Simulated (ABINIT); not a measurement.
Positron calculation of HfCd (part 1 of 2)

System: HfCd (P4/nmm, 4 atoms in the cell).
Method: Kohn-Sham DFT of a periodic cell, LDA, JTH PAW LDA v2.0, no spin polarisation (ABINIT 10.8.3).

The structure derives from a Materials Project entry.

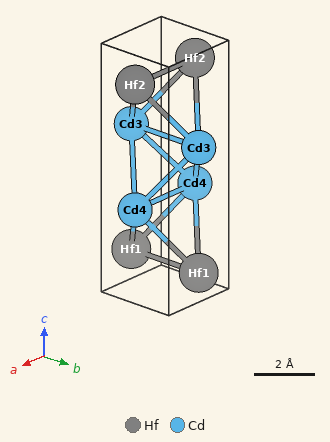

The input geometry (ball-and-stick view of the cell of the calculation, seen at an oblique angle; atoms are numbered from 1 in the order of the input). An atom can appear more than once, as a periodic image. Near neighbours in the periodic cell (some may lie outside the picture): Hf has 4 Cd at 3.21 Å and 8 Hf at 3.05 to 3.06 Å; Cd has 8 Cd at 3.05 to 3.11 Å and 4 Hf at 3.21 Å.

## The input
```
ndtset 2

pp_dirpath "./"
pseudos "Hf.LDA_PW-JTH.xml, Cd.LDA_PW-JTH.xml"

acell 5.7584938225 5.7584938225 17.3145471332
rprim
     1.0000000000     0.0000000000     0.0000000000
     0.0000000000     1.0000000000     0.0000000000
     0.0000000000     0.0000000000     1.0000000000
ntypat 2
znucl 72 48
natom 4
typat 1 1 2 2
xred
            1/2            0.0   0.1183583300
            0.0            1/2   0.8816416700
            1/2            0.0   0.6225256700
            0.0            1/2   0.3774743300

ecut 22.0
pawecutdg 44.0

ixc 7

nstep 80
npulayit 2
nnsclo 2

iomode 3
prteig 0
prtebands 0
prtwf 0

kptopt1 1
ngkpt1 6 6 2
nshiftk1 1
shiftk1 0.0 0.0 0.0
nband1 29
occopt1 3
tsmear1 0.00499791
tolvrs1 1.0e-10
prtden1 1

positron2 1
ixcpositron2 11
getden2 1
kptopt2 0
nkpt2 1
kpt2 0.0 0.0 0.0
nband2 1
occopt2 2
occ2 1.0
posocc2 1.0
toldfe2 1.0e-7
nline2 10
nnsclo2 2
optforces2 0
optstress2 0
prtden2 0
```

Launched with:
```bash
abinit run.abi > log 2>&1
```

## Output
```
.Version 10.8.3 of ABINIT
 DATASET    1 : space group P4/n m m (#129); Bravais tP (primitive tetrag.)
================================================================================
 Values of the parameters that define the memory need for DATASET  1.
     intxc =       0    ionmov =       0      iscf =      17    lmnmax =      18
     lnmax =       6     mgfft =      75  mpssoang =       3    mqgrid =    5171
     natom =       4  nloc_mem =       2    nspden =       1   nspinor =       1
    nsppol =       1      nsym =      16    n1xccc =       1    ntypat =       2
    occopt =       3   xclevel =       1
       mpw =        2858          nfft =       54675          nkpt =          20
 PAW method is used; the additional fine FFT grid is defined by:
   mgfftf=       108    nfftf =    139968
================================================================================
================================================================================

 DATASET    2 : space group P4/n m m (#129); Bravais tP (primitive tetrag.)
================================================================================
 Values of the parameters that define the memory need for DATASET  2.
     intxc =       0    ionmov =       0      iscf =      17    lmnmax =      18
     lnmax =       6     mgfft =      75  mpssoang =       3    mqgrid =    5171
     natom =       4  nloc_mem =       2    nspden =       1   nspinor =       1
    nsppol =       1      nsym =      16    n1xccc =       1    ntypat =       2
    occopt =       2   xclevel =       1
       mpw =        1399          nfft =       54675          nkpt =           1
 PAW method is used; the additional fine FFT grid is defined by:
   mgfftf=       108    nfftf =    139968
================================================================================
================================================================================

--------------------------------------------------------------------------------
------------- Echo of variables that govern the present computation ------------
--------------------------------------------------------------------------------
 -outvars: echo values of preprocessed input variables --------
            acell      5.7584938225E+00  5.7584938225E+00  1.7314547133E+01 Bohr
              amu      1.78490000E+02  1.12411000E+02
             ecut      2.20000000E+01 Hartree
           getden1          0
           getden2          1
              ixc           7
      ixcpositron1          1
      ixcpositron2         11
           jdtset        1    2
           kptopt1          1
           kptopt2          0
         kptrlatt        6    0    0      0    6    0      0    0    2
          kptrlen1     3.45509629E+01
          kptrlen2     3.00000000E+01
            natom           4
            nband1         29
            nband2          1
           ndtset           2
            ngfft          27      27      75
          ngfftdg          36      36     108
             nkpt1         20
             nkpt2          1
            nline1          4
            nline2         10
           nnsclo           2
         npulayit           2
            nstep          80
             nsym          16
           ntypat           2
           occopt1          3
           occopt2          2
        optforces1          2
        optforces2          0
        optstress1          1
        optstress2          0
        pawecutdg      4.40000000E+01 Hartree
         positron1          0
         positron2          1
           prtden1          1
           prtden2          0
        prtebands           0
           prteig           0
            prtwf           0
           shiftk1     0.00000000E+00  0.00000000E+00  0.00000000E+00
           shiftk2     5.00000000E-01  5.00000000E-01  5.00000000E-01
          spgroup         129
           toldfe1     0.00000000E+00 Hartree
           toldfe2     1.00000000E-07 Hartree
           tolvrs1     1.00000000E-10
           tolvrs2     0.00000000E+00
           tsmear1     4.99791000E-03 Hartree
           tsmear2     1.00000000E-02 Hartree
            typat      1  1  2  2
           useylm           1
           xangst      1.5236318490E+00  0.0000000000E+00  1.0844539086E+00
                       0.0000000000E+00  1.5236318490E+00  8.0780098452E+00
                       1.5236318490E+00  0.0000000000E+00  5.7038688872E+00
                       0.0000000000E+00  1.5236318490E+00  3.4585948666E+00
            xcart      2.8792469112E+00  0.0000000000E+00  2.0493208834E+00
                       0.0000000000E+00  2.8792469112E+00  1.5265226250E+01
                       2.8792469112E+00  0.0000000000E+00  1.0778750055E+01
                       0.0000000000E+00  2.8792469112E+00  6.5357970784E+00
             xred      5.0000000000E-01  0.0000000000E+00  1.1835833000E-01
                       0.0000000000E+00  5.0000000000E-01  8.8164167000E-01
                       5.0000000000E-01  0.0000000000E+00  6.2252567000E-01
                       0.0000000000E+00  5.0000000000E-01  3.7747433000E-01
            znucl       72.00000   48.00000

================================================================================

 chkinp: Checking input parameters for consistency, jdtset=   1.

 chkinp: Checking input parameters for consistency, jdtset=   2.

================================================================================
== DATASET  1 ==================================================================

--- !DatasetInfo
iteration_state: {dtset: 1, }
dimensions: {natom: 4, nkpt: 20, mband: 29, nsppol: 1, nspinor: 1, nspden: 1, mpw: 2858, }
cutoff_energies: {ecut:  22.0, pawecutdg:  44.0, }
electrons: {nelect:   4.80000000E+01, charge:   0.00000000E+00, occopt:   3.00000000E+00, tsmear:   4.99791000E-03, }
meta: {optdriver: 0, ionmov: 0, optcell: 0, iscf: 17, paral_kgb: 0, }
...

 Exchange-correlation functional for the present dataset will be:
  LDA: Perdew-Wang 92 LSD fit to Ceperley-Alder data - ixc=7
  J.P.Perdew and Y.Wang, PRB 45, 13244 (1992)

 Real(R)+Recip(G) space primitive vectors, cartesian coordinates (Bohr,Bohr^-1):
 R(1)=  5.7584938  0.0000000  0.0000000  G(1)=  0.1736565  0.0000000  0.0000000
 R(2)=  0.0000000  5.7584938  0.0000000  G(2)=  0.0000000  0.1736565  0.0000000
 R(3)=  0.0000000  0.0000000 17.3145471  G(3)=  0.0000000  0.0000000  0.0577549
 Unit cell volume ucvol=  5.7415473E+02 bohr^3
 Angles (23,13,12)=  9.00000000E+01  9.00000000E+01  9.00000000E+01 degrees

 Coarse grid specifications (used for wave-functions):

 getcut: wavevector=  0.0000  0.0000  0.0000  ngfft=  27  27  75
         ecut(hartree)=     22.000   => boxcut(ratio)=   2.02416

 Fine grid specifications (used for densities):

 getcut: wavevector=  0.0000  0.0000  0.0000  ngfft=  36  36 108
         ecut(hartree)=     44.000   => boxcut(ratio)=   2.08892

--- Pseudopotential description ------------------------------------------------
- pspini: atom type   1  psp file is ./Hf.LDA_PW-JTH.xml
 Pseudopotential format is: paw10
 basis_size (lnmax)=  6 (lmn_size= 18), orbitals=   0   0   1   1   2   2
 Spheres core radius: rc_sph= 2.41119446
 Shapefunction is SIN type: shapef(r)=[sin(pi*r/rshp)/(pi*r/rshp)]**2
 Radius for shape functions =  2.41119446
 Compensation charge density is not taken into account in XC energy/potential

- pspini: atom type   2  psp file is ./Cd.LDA_PW-JTH.xml
 Pseudopotential format is: paw10
 basis_size (lnmax)=  6 (lmn_size= 18), orbitals=   0   0   1   1   2   2
 Spheres core radius: rc_sph= 2.50233826
 Shapefunction is BESSEL type: shapef(r,l)=aa(1,l)*jl(q(1,l)*r)+aa(2,l)*jl(q(2,l)*r)
 Radius for shape functions =  2.31074885
 Compensation charge density is not taken into account in XC energy/potential

   1.11598332E+04                                ecore*ucvol(ha*bohr**3)
--------------------------------------------------------------------------------

================================================================================

--- !BeginCycle
iteration_state: {dtset: 1, }
solver: {iscf: 17, nstep: 80, nline: 4, wfoptalg: 10, }
tolerances: {tolvrs: 1.00E-10, }
...

     iter   Etot(hartree)      deltaE(h)  residm     nres2
 ETOT  1  -192.86468991890    -1.929E+02 1.452E+00 5.012E+01
 ETOT  2  -196.29252070324    -3.428E+00 2.440E-01 4.391E+01
 ETOT  3  -195.98647613177     3.060E-01 3.778E-02 7.185E+00
 ETOT  4  -195.94282638037     4.365E-02 4.830E-03 1.267E+00
 ETOT  5  -195.93784604629     4.980E-03 5.300E-03 1.820E-02
 ETOT  6  -195.93872303146    -8.770E-04 2.258E-03 4.945E-03
 ETOT  7  -195.93898859245    -2.656E-04 9.069E-04 2.863E-03
 ETOT  8  -195.93909206841    -1.035E-04 3.468E-04 9.329E-05
 ETOT  9  -195.93912499062    -3.292E-05 3.161E-04 1.549E-05
 ETOT 10  -195.93913722055    -1.223E-05 2.810E-04 6.594E-07
 ETOT 11  -195.93914187321    -4.653E-06 2.408E-04 6.371E-07
 ETOT 12  -195.93914366934    -1.796E-06 1.994E-04 8.273E-07
 ETOT 13  -195.93914436222    -6.929E-07 1.635E-04 5.956E-06
 ETOT 14  -195.93914464987    -2.877E-07 2.109E-04 4.139E-07
 ETOT 15  -195.93914476037    -1.105E-07 2.477E-04 3.731E-08
 ETOT 16  -195.93914480460    -4.424E-08 2.616E-04 1.283E-09
 ETOT 17  -195.93914482220    -1.759E-08 2.489E-04 4.306E-10
 ETOT 18  -195.93914482927    -7.074E-09 2.164E-04 1.289E-10
 ETOT 19  -195.93914483214    -2.869E-09 1.750E-04 3.582E-11

 At SCF step   19       nres2   =  3.58E-11 < tolvrs=  1.00E-10 =>converged.

 Cartesian components of stress tensor (hartree/bohr^3)
  sigma(1 1)=  1.97780505E-04  sigma(3 2)=  0.00000000E+00
  sigma(2 2)=  1.97780505E-04  sigma(3 1)=  0.00000000E+00
  sigma(3 3)=  2.24656028E-04  sigma(2 1)=  0.00000000E+00

--- !ResultsGS
iteration_state: {dtset: 1, }
comment   : Summary of ground state results
lattice_vectors:
- [  5.7584938,   0.0000000,   0.0000000, ]
- [  0.0000000,   5.7584938,   0.0000000, ]
- [  0.0000000,   0.0000000,  17.3145471, ]
lattice_lengths: [   5.75849,    5.75849,   17.31455, ]
lattice_angles: [ 90.000,  90.000,  90.000, ] # degrees, (23, 13, 12)
lattice_volume:   5.7415473E+02
convergence: {deltae: -2.869E-09, res2:  3.582E-11, residm:  1.750E-04, diffor: null, }
etotal    :  -1.95939145E+02
entropy   :   0.00000000E+00
fermie    :   1.04933280E-01
cartesian_stress_tensor: # hartree/bohr^3
- [  1.97780505E-04,   0.00000000E+00,   0.00000000E+00, ]
- [  0.00000000E+00,   1.97780505E-04,   0.00000000E+00, ]
- [  0.00000000E+00,   0.00000000E+00,   2.24656028E-04, ]
pressure_GPa:  -6.0825E+00
xred      :
- [  5.0000E-01,   0.0000E+00,   1.1836E-01, Hf]
- [  0.0000E+00,   5.0000E-01,   8.8164E-01, Hf]
- [  5.0000E-01,   0.0000E+00,   6.2253E-01, Cd]
- [  0.0000E+00,   5.0000E-01,   3.7747E-01, Cd]
cartesian_forces: # hartree/bohr
- [ -0.00000000E+00,  -0.00000000E+00,   2.27416509E-04, ]
- [ -0.00000000E+00,  -0.00000000E+00,  -2.27416509E-04, ]
- [ -0.00000000E+00,  -0.00000000E+00,   1.66783720E-03, ]
- [ -0.00000000E+00,  -0.00000000E+00,  -1.66783720E-03, ]
force_length_stats: {min:   2.27416509E-04, max:   1.66783720E-03, mean:   9.47626852E-04, }
...

 Integrated electronic density in atomic spheres:
 ------------------------------------------------
 Atom  Sphere_radius  Integrated_density
    1        2.41119          9.52928049
    2        2.41119          9.52928049
    3        2.50234         10.50936711
    4        2.50234         10.50936711

================================================================================

 ----iterations are completed or convergence reached----

 Mean square residual over all n,k,spin=   59.536E-08; max=  17.496E-05
 reduced coordinates (array xred) for    4 atoms
       0.500000000000      0.000000000000      0.118358330000
       0.000000000000      0.500000000000      0.881641670000
       0.500000000000      0.000000000000      0.622525670000
       0.000000000000      0.500000000000      0.377474330000
 rms dE/dt=  1.1898E-02; max dE/dt=  2.8878E-02; dE/dt below (all hartree)
    1       0.000000000000      0.000000000000     -0.003937613856
    2       0.000000000000      0.000000000000      0.003937613856
    3       0.000000000000      0.000000000000     -0.028877845739
    4       0.000000000000      0.000000000000      0.028877845739

 cartesian coordinates (angstrom) at end:
    1      1.52363184896270     0.00000000000000     1.08445390858286
    2      0.00000000000000     1.52363184896270     8.07800984519653
    3      1.52363184896270     0.00000000000000     5.70386888717223
    4      0.00000000000000     1.52363184896270     3.45859486660716
```

Time and hardware: the ABINIT run behind this (4 atoms in its input) took 2.7 min of wall time on one thread of Intel Xeon Platinum 8124M (Skylake/Cascade Lake). The host was shared, so the time is rough.
